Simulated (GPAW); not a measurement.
Consider HfS2 (P-3m1).

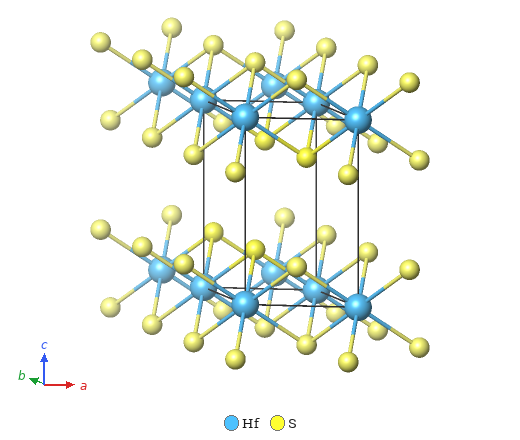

The structure (hafnium blue, sulfur yellow). 1×2×1 cells are drawn. Some periodic images of atoms are drawn too.

```cif
data_structure
_symmetry_space_group_name_H-M 'P 1'
_symmetry_Int_Tables_number 1
_cell_length_a 3.6397
_cell_length_b 3.6397
_cell_length_c 6.0556
_cell_angle_alpha 90.000
_cell_angle_beta 90.000
_cell_angle_gamma 120.000
_cell_volume 69.47
loop_
_atom_site_label
_atom_site_type_symbol
_atom_site_fract_x
_atom_site_fract_y
_atom_site_fract_z
_atom_site_occupancy
Hf1 Hf 0.00000 0.00000 0.00000 1
S2 S 0.33333 0.66667 0.23605 1
S3 S 0.66667 0.33333 0.76395 1
```

Absorber: atom 2, with 3 Hf at 2.54 Å (pyramidal, site symmetry 3m). Method: GPAW, PBE, full core hole (charged cell), 12-atom cell with 7.1 Å between holes, 3×3×3 k points, dipole transitions, Gaussian full width 0.9 eV up to 4 eV, rising linearly to 3.5 eV at 25 eV, without spin-orbit coupling.

Q: Where do the maxima of the S K edge fall?

Main maxima up to 24 eV above the zero (height): 1.1 eV (0.85), 2.2 eV (1.09), 4.1 eV (2.04), 6.5 eV (1.33), 9.4 eV (1.55) and 19.8 eV (0.95). A K edge sees empty p states; the first features are S p mixed into the empty d states of the Hf neighbours, and the broad ones above probably into the cations' higher empty bands. The total-energy difference plus the lowest empty eigenvalue puts the zero at 2482.45 eV. One term is added: -16.94 eV, since the hole is spin-paired here and a spin-polarised one costs that much less in the free atom (computed apart). The photon energy is then 2465.51 eV. The functional and the charged cell's background leave an error of a few eV in such absolute values.

The S K spectrum (energy from the lowest empty level; intensity scaled to a mean of 1 over the first 20 eV; polarised curves are means over the symmetry-equivalent atoms):

| E (eV) | isotropic | ε ⊥ c | ε ∥ c |
| --- | --- | --- | --- |
| -2.0 | 0.00 | 0.00 | 0.00 |
| -0.5 | 0.03 | 0.01 | 0.08 |
| 1.0 | 0.85 | 0.80 | 0.95 |
| 2.5 | 0.92 | 0.86 | 1.04 |
| 4.0 | 1.98 | 2.42 | 1.09 |
| 5.5 | 1.02 | 0.92 | 1.21 |
| 7.0 | 1.16 | 1.29 | 0.90 |
| 8.5 | 1.29 | 1.23 | 1.40 |
| 10.0 | 1.45 | 1.56 | 1.24 |
| 11.5 | 0.84 | 0.84 | 0.84 |
| 13.0 | 0.62 | 0.61 | 0.64 |
| 14.5 | 0.83 | 0.87 | 0.76 |
| 16.0 | 0.91 | 0.88 | 0.98 |
| 17.5 | 0.93 | 0.82 | 1.14 |
| 19.0 | 0.94 | 0.94 | 0.95 |
| 20.5 | 0.94 | 0.98 | 0.85 |
| 22.0 | 0.81 | 0.80 | 0.84 |
| 23.5 | 0.75 | 0.72 | 0.80 |
| 25.0 | 0.80 | 0.82 | 0.78 |
| 26.5 | 0.84 | 0.86 | 0.80 |
| 28.0 | 0.86 | 0.84 | 0.89 |
| 29.5 | 1.00 | 0.97 | 1.06 |
| 31.0 | 1.27 | 1.29 | 1.24 |

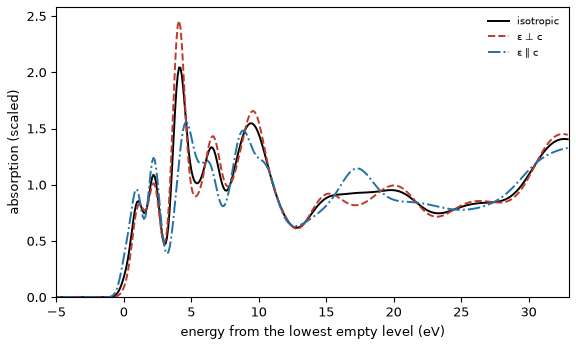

The S K edge.

The mesh is coarse (0.37 Å⁻¹ between points), so small maxima may be mesh ripples. The structure is a computed Materials Project entry and may be a hypothetical form.

Wall times of the underlying runs (GPAW, PBE, HfS2, cutoff 430 eV), all on 4 MPI ranks of Intel Xeon Platinum 8259CL at 2.50GHz (Skylake/Cascade Lake), shared host:

| run | atoms | k-mesh | spectrum's k-mesh | empty bands | core hole | wall time |
| --- | --- | --- | --- | --- | --- | --- |
| SCF | 3 | 8×8×4 | – | – | – | 17 s |
| core-level spectrum | 12 | 3×3×3 | 3×3×3 | 188 | FCH | 4.1 min |

[Banner, clock and machine lines of the logs are left out without a mark of their own.]

[Logs are printed without paths, hosts, clocks, repeated set-up lines and the standing remarks that a program may print on its own settings, such as how far it seeks lower states.]

[Hosts, paths, dates, database ids (printed as entryN), source tags and the programs' standing remarks are cut or masked in the printed files.]

[Lists of maxima count a maximum above −3 eV only where it reaches 4 % of the highest in the window and stands out from its surroundings by 2 % of it (1.5 % where it reaches 55 %); shoulders and weaker maxima are passed over, and of the rest the first, up to two pre-edge ones and the few strongest are named.]
